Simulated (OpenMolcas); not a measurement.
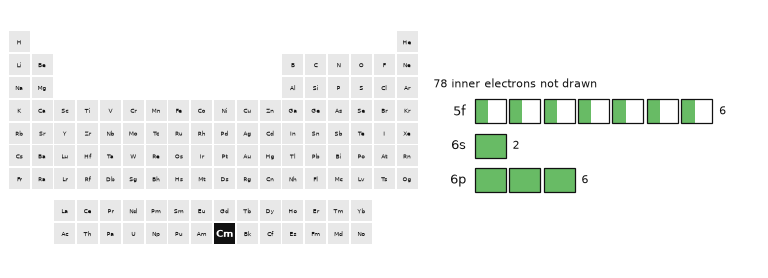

Left, the place of curium in the periodic table; right, the outer shells of the leading configuration of the lowest level: a box for each of the 2l + 1 orbitals, shaded by the share of the shell that is filled, with the electron count at the right.

**Run report: Cm⁴⁺, multiconfigurational calculation (part 1 of 2)**

- system: Cm⁴⁺, among 6 point charges of −1.5 e at 2.56 Å, trigonal antiprism (D3d), axial distortion 1.04, whose field is part of the energies.
- method: state-averaged CASSCF, active space 6 electrons in the shell 5f, basis ANO-RCC-VDZP, DKH2 scalar Hamiltonian, spin-orbit coupling by RASSI with atomic mean-field integrals (OpenMolcas)

## The input
```
&GATEWAY
Coord
1

Cm 0.0 0.0 0.0
Basis=ANO-RCC-VDZP
Group=XYZ
NoMove
AngMom=0.0 0.0 0.0
AMFI
XField
3 Angstrom 0
0.000000 2.145171 1.397084 -1.500000
1.857772 -1.072585 1.397084 -1.500000
1.857772 1.072585 -1.397084 -1.500000
&SEWARD
&RASSCF
FileOrb=start.orb
Symmetry=1
Spin=7
nActEl=6 0 0
Inactive=21 22
Ras2=0 7
CIRoot=7 7 1
SDav=7
CIMx=300
Iter=120 100
PrWF=0.3
OrbListing=Nothing
MaxOrb=0
>>> COPY $Project.JobIph JOB001
&RASSCF
FileOrb=start.orb
Symmetry=1
Spin=5
nActEl=6 0 0
Inactive=21 22
Ras2=0 7
CIRoot=140 140 1
SDav=140
CIMx=300
Iter=120 100
PrWF=0.3
OrbListing=Nothing
MaxOrb=0
CIOnly
>>> COPY $Project.JobIph JOB002
&RASSCF
FileOrb=start.orb
Symmetry=1
Spin=3
nActEl=6 0 0
Inactive=21 22
Ras2=0 7
CIRoot=162 162 1
SDav=588
CIMx=300
Iter=120 100
PrWF=0.3
OrbListing=Nothing
MaxOrb=0
CIOnly
>>> COPY $Project.JobIph JOB003
&RASSCF
FileOrb=start.orb
Symmetry=1
Spin=1
nActEl=6 0 0
Inactive=21 22
Ras2=0 7
CIRoot=162 162 1
SDav=490
CIMx=300
Iter=120 100
PrWF=0.3
OrbListing=Nothing
MaxOrb=0
CIOnly
>>> COPY $Project.JobIph JOB004
&RASSI
NrOfJobIphs=3 7 89 74
1 2 3 4 5 6 7
1 2 3 4 5 6 7 8 9 10 11 12 13 14 15 16 17 18 19 20 21 22 23 24 25 26 27
28 29 30 31 32 33 34 35 36 37 38 39 40 41 42 43 44 45 46 47 48 49 50 51
52 53 54 55 56 57 58 59 60 61 62 63 64 65 66 67 68 69 70 71 72 73 74 75
76 77 78 79 80 81 82 83 84 85 86 87 88 89
1 2 3 4 5 6 7 8 9 10 11 12 13 14 15 16 17 18 19 20 21 22 23 24 25 26 27
28 29 30 31 32 33 34 35 36 37 38 39 40 41 42 43 44 45 46 47 48 49 50 51
52 53 54 55 56 57 58 59 60 61 62 63 64 65 66 67 68 69 70 71 72 73 74
IphNames
JOB001
JOB002
JOB003
EJob
SpinOrbit
DIPRint=1.0
SOCoupling=1000.0
Subsets=2
Property=9
'ANGMOM' 1 'ANGMOM' 2 'ANGMOM' 3 'MLTPL  1' 1 'MLTPL  1' 2 'MLTPL  1' 3
'AMFI' 1 'AMFI' 2 'AMFI' 3
SOProperty=3
'ANGMOM' 1 'ANGMOM' 2 'ANGMOM' 3
```

The file start.orb holds starting orbitals from an earlier step. A driver script formed the levels outside the program, from RASSI's spin-orbit matrix and the active-space energies, averaged over the components of each term or state.

Hardware: 1 CPU thread, shared host.

Launched with:
```bash
OMP_NUM_THREADS=1 MOLCAS_MEM=2252 MOLCAS_PROJECT=a pymolcas a.inp > a.log  # once for each step of the input, in one work folder
```

## Output (extracts)
```
--- SEWARD ---
Basis set label: CM.ANO-RCC...8S7P5D3F1G.

      Electronic valence basis set:
      ------------------
      Associated Effective Charge  96.000000 au
      Associated Actual Charge     96.000000 au
      Nuclear Model: Point charge

      Shell  nPrim  nBasis  Cartesian Spherical Contaminant
         s      26       8        X
         p      23       7        X
         d      17       5                 X
         f      13       3                 X
         g       5       1                 X
                  Relativistic Douglas-Kroll-Hess integrals:
                    - DKH order of Hamiltonian: 2
                    - DKH order of Properties : 0
                  Atomic mean-field integrals
--- RASSCF ---
Wave function specifications:
      -----------------------------

      Number of closed shell electrons          86
      Number of electrons in active shells       6
      Max number of holes in RAS1 space          0
      Max nr of electrons in RAS3 space          0
      Number of inactive orbitals               43
      Number of active orbitals                  7
      Number of secondary orbitals              34
      Spin quantum number                      3.0
      State symmetry                             1
Orbital specifications:
      -----------------------

      Symmetry species                           1   2
                                                ag  au
      Frozen orbitals                            0   0
      Inactive orbitals                         21  22
      Active orbitals                            0   7
      RAS1 orbitals                              0   0
      RAS2 orbitals                              0   7
      RAS3 orbitals                              0   0
      Secondary orbitals                        21  13
      Deleted orbitals                           0   0
      Number of basis functions                 42  42
      Number of CSFs                             7
      Number of root(s) required                 7
      Iter CI   SX   CI       RASSCF       Energy    max ROT     max BLB   max BLB  Level Ln srch  Step   QN
          iter iter root      energy       change     param      element    value   shift minimum  type update
 Nr of preliminary CI iterations:   1
      Total energies have been shifted. Add               -31000.00 au
        1   1    7    0  -195.72910906    0.00E+00  -1.03E-01*  21  22 1  4.05E-01*  0.00   0.00    SX    NO
        2   1    7    0  -195.90667038   -1.78E-01*  6.12E-02   18  31 1  1.62E-01*  0.00   0.00    SX    NO
        3   1    7    0  -195.93008870   -2.34E-02*  4.04E-02   18  31 1 -8.94E-02*  0.00   0.00    SX    NO
        4   1    7    0  -195.94016912   -1.01E-02*  2.77E-02   18  31 1  6.14E-02*  0.00   0.00    SX    NO
        5   1    7    0  -195.94413585   -3.97E-03*  1.07E-02   18  31 1 -4.21E-02*  0.00   0.59    LS   YES
        6   1    6    0  -195.94797227   -3.84E-03* -8.62E-04   26  39 2  1.94E-03*  0.00   1.06    QN   YES
        7   1    5    0  -195.94798771   -1.54E-05*  2.50E-04   26  32 2 -1.38E-04*  0.00   0.97    QN   YES
        8   1    4    0  -195.94798782   -1.10E-07* -6.98E-05   26  32 2  5.42E-05   0.00   0.74    QN   YES
        9   1    3    0  -195.94798784   -1.97E-08* -5.11E-06   20  24 2 -5.76E-06   0.00   1.02    QN   YES
       10   1    3    0  -195.94798784   -8.73E-11  -1.76E-06   20  24 2 -1.44E-06   0.00   2.50    QN   YES
      Convergence after 10 iterations
       11   1    3    0  -195.94798784   -8.00E-11  -1.76E-06   23  32 2 -3.17E-07   0.00   2.50    QN   YES
      Natural orbitals and occupation numbers for root  1
      sym 2:  -0.000000   1.000000   1.000000   1.000000   1.000000   1.000000   1.000000
      Natural orbitals and occupation numbers for root  2
      sym 2:   1.000000   0.000000   1.000000   1.000000   1.000000   1.000000   1.000000
      Natural orbitals and occupation numbers for root  3
      sym 2:   1.000000   1.000000   0.000000   1.000000   1.000000   1.000000   1.000000
::    RASSCF root number  1 Total energy: -31195.95017493
::    RASSCF root number  2 Total energy: -31195.94917484
::    RASSCF root number  3 Total energy: -31195.94917483
::    RASSCF root number  4 Total energy: -31195.94887395
::    RASSCF root number  5 Total energy: -31195.94664054
::    RASSCF root number  6 Total energy: -31195.94664054
::    RASSCF root number  7 Total energy: -31195.94523524
--- RASSCF ---
Wave function specifications:
      -----------------------------

      Number of closed shell electrons          86
      Number of electrons in active shells       6
      Max number of holes in RAS1 space          0
      Max nr of electrons in RAS3 space          0
      Number of inactive orbitals               43
      Number of active orbitals                  7
      Number of secondary orbitals              34
      Spin quantum number                      2.0
      State symmetry                             1
Orbital specifications:
      -----------------------

      Symmetry species                           1   2
                                                ag  au
      Frozen orbitals                            0   0
      Inactive orbitals                         21  22
      Active orbitals                            0   7
      RAS1 orbitals                              0   0
      RAS2 orbitals                              0   7
      RAS3 orbitals                              0   0
      Secondary orbitals                        21  13
      Deleted orbitals                           0   0
      Number of basis functions                 42  42
      Number of CSFs                           140
      Number of root(s) required               140
      Iter CI   SX   CI       RASSCF       Energy    max ROT     max BLB   max BLB  Level Ln srch  Step   QN
          iter iter root      energy       change     param      element    value   shift minimum  type update
 Nr of preliminary CI iterations:   1
        1   1    0    0-31195.77077549    0.00E+00   0.00E+00   24  37 2 -1.20E-02*  0.00   0.00    SX    NO
      Natural orbitals and occupation numbers for root  1
      sym 2:   0.765429   0.774649   0.941435   0.941881   0.884734   0.827160   0.864714
      Natural orbitals and occupation numbers for root  2
      sym 2:   0.752850   0.895729   0.797950   0.925385   0.901460   0.929089   0.797536
      Natural orbitals and occupation numbers for root  3
      sym 2:   0.955717   0.789733   0.789733   0.837619   0.836706   0.953786   0.836706
::    RASSCF root number  1 Total energy: -31195.85705649
::    RASSCF root number  2 Total energy: -31195.85705649
::    RASSCF root number  3 Total energy: -31195.85682227
::    RASSCF root number  4 Total energy: -31195.85610582
::    RASSCF root number  5 Total energy: -31195.85610581
::    RASSCF root number  6 Total energy: -31195.84740838
::    RASSCF root number  7 Total energy: -31195.84732581
::    RASSCF root number  8 Total energy: -31195.84732581
::    RASSCF root number  9 Total energy: -31195.84707577
::    RASSCF root number 10 Total energy: -31195.84707577
::    RASSCF root number 11 Total energy: -31195.84662949
::    RASSCF root number 12 Total energy: -31195.84631344
::    RASSCF root number 13 Total energy: -31195.84631344
::    RASSCF root number 14 Total energy: -31195.84574021
::    RASSCF root number 15 Total energy: -31195.84562584
::    RASSCF root number 16 Total energy: -31195.84562584
::    RASSCF root number 17 Total energy: -31195.84387330
::    RASSCF root number 18 Total energy: -31195.84387330
::    RASSCF root number 19 Total energy: -31195.84378941
::    RASSCF root number 20 Total energy: -31195.84376895
::    RASSCF root number 21 Total energy: -31195.84376895
::    RASSCF root number 22 Total energy: -31195.84367828
::    RASSCF root number 23 Total energy: -31195.84101528
::    RASSCF root number 24 Total energy: -31195.84088339
::    RASSCF root number 25 Total energy: -31195.84088339
::    RASSCF root number 26 Total energy: -31195.84075750
::    RASSCF root number 27 Total energy: -31195.84034842
::    RASSCF root number 28 Total energy: -31195.84034842
::    RASSCF root number 29 Total energy: -31195.83924820
::    RASSCF root number 30 Total energy: -31195.83924820
--- RASSCF ---
Wave function specifications:
      -----------------------------

      Number of closed shell electrons          86
      Number of electrons in active shells       6
      Max number of holes in RAS1 space          0
      Max nr of electrons in RAS3 space          0
      Number of inactive orbitals               43
      Number of active orbitals                  7
      Number of secondary orbitals              34
      Spin quantum number                      1.0
      State symmetry                             1
Orbital specifications:
      -----------------------

      Symmetry species                           1   2
                                                ag  au
      Frozen orbitals                            0   0
      Inactive orbitals                         21  22
      Active orbitals                            0   7
      RAS1 orbitals                              0   0
      RAS2 orbitals                              0   7
      RAS3 orbitals                              0   0
      Secondary orbitals                        21  13
      Deleted orbitals                           0   0
      Number of basis functions                 42  42
      Number of CSFs                           588
      Number of root(s) required               162
      Iter CI   SX   CI       RASSCF       Energy    max ROT     max BLB   max BLB  Level Ln srch  Step   QN
          iter iter root      energy       change     param      element    value   shift minimum  type update
 Nr of preliminary CI iterations:   1
        1   1    0    0-31195.76133859    0.00E+00   0.00E+00   26  39 2 -1.32E-02*  0.00   0.00    SX    NO
      Natural orbitals and occupation numbers for root  1
      sym 2:   0.802724   0.829177   0.894613   0.861535   0.894613   0.829178   0.888159
      Natural orbitals and occupation numbers for root  2
      sym 2:   0.802442   0.827352   0.891092   0.863431   0.902569   0.833811   0.879305
      Natural orbitals and occupation numbers for root  3
      sym 2:   0.802001   0.829619   0.902547   0.863332   0.891175   0.832102   0.879225
::    RASSCF root number  1 Total energy: -31195.78021527
::    RASSCF root number  2 Total energy: -31195.78017901
::    RASSCF root number  3 Total energy: -31195.78017901
::    RASSCF root number  4 Total energy: -31195.77936250
::    RASSCF root number  5 Total energy: -31195.77934562
::    RASSCF root number  6 Total energy: -31195.77934562
::    RASSCF root number  7 Total energy: -31195.77929976
::    RASSCF root number  8 Total energy: -31195.77929976
::    RASSCF root number  9 Total energy: -31195.77926196
::    RASSCF root number 10 Total energy: -31195.77905640
::    RASSCF root number 11 Total energy: -31195.77898278
::    RASSCF root number 12 Total energy: -31195.77898278
::    RASSCF root number 13 Total energy: -31195.77883203
::    RASSCF root number 14 Total energy: -31195.77883203
::    RASSCF root number 15 Total energy: -31195.77866538
::    RASSCF root number 16 Total energy: -31195.77853699
::    RASSCF root number 17 Total energy: -31195.77836445
::    RASSCF root number 18 Total energy: -31195.77836445
::    RASSCF root number 19 Total energy: -31195.77828499
::    RASSCF root number 20 Total energy: -31195.77828499
::    RASSCF root number 21 Total energy: -31195.77824758
::    RASSCF root number 22 Total energy: -31195.77819983
::    RASSCF root number 23 Total energy: -31195.77796216
::    RASSCF root number 24 Total energy: -31195.77796216
::    RASSCF root number 25 Total energy: -31195.77707067
::    RASSCF root number 26 Total energy: -31195.77707067
::    RASSCF root number 27 Total energy: -31195.77543058
::    RASSCF root number 28 Total energy: -31195.77532940
::    RASSCF root number 29 Total energy: -31195.77532940
::    RASSCF root number 30 Total energy: -31195.77515706
--- RASSCF ---
Wave function specifications:
      -----------------------------

      Number of closed shell electrons          86
      Number of electrons in active shells       6
      Max number of holes in RAS1 space          0
      Max nr of electrons in RAS3 space          0
      Number of inactive orbitals               43
      Number of active orbitals                  7
      Number of secondary orbitals              34
      Spin quantum number                      0.0
      State symmetry                             1
Orbital specifications:
      -----------------------

      Symmetry species                           1   2
                                                ag  au
      Frozen orbitals                            0   0
      Inactive orbitals                         21  22
      Active orbitals                            0   7
      RAS1 orbitals                              0   0
      RAS2 orbitals                              0   7
      RAS3 orbitals                              0   0
      Secondary orbitals                        21  13
      Deleted orbitals                           0   0
      Number of basis functions                 42  42
      Number of CSFs                           490
      Number of root(s) required               162
      Iter CI   SX   CI       RASSCF       Energy    max ROT     max BLB   max BLB  Level Ln srch  Step   QN
          iter iter root      energy       change     param      element    value   shift minimum  type update
 Nr of preliminary CI iterations:   1
        1   1    0    0-31195.71902908    0.00E+00   0.00E+00   24  37 2 -1.58E-02*  0.00   0.00    SX    NO
      Natural orbitals and occupation numbers for root  1
      sym 2:   0.440266   0.728391   1.039785   0.975045   1.039796   0.728594   1.048122
      Natural orbitals and occupation numbers for root  2
      sym 2:   0.333237   0.632208   0.939729   0.989356   1.051602   1.019140   1.034727
      Natural orbitals and occupation numbers for root  3
      sym 2:   0.285140   0.834778   1.039423   0.987404   1.014997   0.788901   1.049358
::    RASSCF root number  1 Total energy: -31195.74661850
::    RASSCF root number  2 Total energy: -31195.74661216
::    RASSCF root number  3 Total energy: -31195.74661215
::    RASSCF root number  4 Total energy: -31195.74660625
::    RASSCF root number  5 Total energy: -31195.74660578
::    RASSCF root number  6 Total energy: -31195.74660577
::    RASSCF root number  7 Total energy: -31195.74605796
::    RASSCF root number  8 Total energy: -31195.74546628
::    RASSCF root number  9 Total energy: -31195.74546619
::    RASSCF root number 10 Total energy: -31195.74546619
::    RASSCF root number 11 Total energy: -31195.74543758
::    RASSCF root number 12 Total energy: -31195.74543758
::    RASSCF root number 13 Total energy: -31195.74542101
::    RASSCF root number 14 Total energy: -31195.74501101
::    RASSCF root number 15 Total energy: -31195.74499465
::    RASSCF root number 16 Total energy: -31195.74499465
::    RASSCF root number 17 Total energy: -31195.74490352
::    RASSCF root number 18 Total energy: -31195.74490352
::    RASSCF root number 19 Total energy: -31195.74465947
::    RASSCF root number 20 Total energy: -31195.74462788
::    RASSCF root number 21 Total energy: -31195.74419150
::    RASSCF root number 22 Total energy: -31195.74419150
::    RASSCF root number 23 Total energy: -31195.74371969
::    RASSCF root number 24 Total energy: -31195.74371969
::    RASSCF root number 25 Total energy: -31195.74339219
::    RASSCF root number 26 Total energy: -31195.74339219
::    RASSCF root number 27 Total energy: -31195.74043271
::    RASSCF root number 28 Total energy: -31195.74035761
::    RASSCF root number 29 Total energy: -31195.74035761
::    RASSCF root number 30 Total energy: -31195.74016656
```

(Continued in part 2.) Outcome of the run: converged.

The OpenMolcas run behind this needed 80 s of wall time on one thread (processor not recorded).
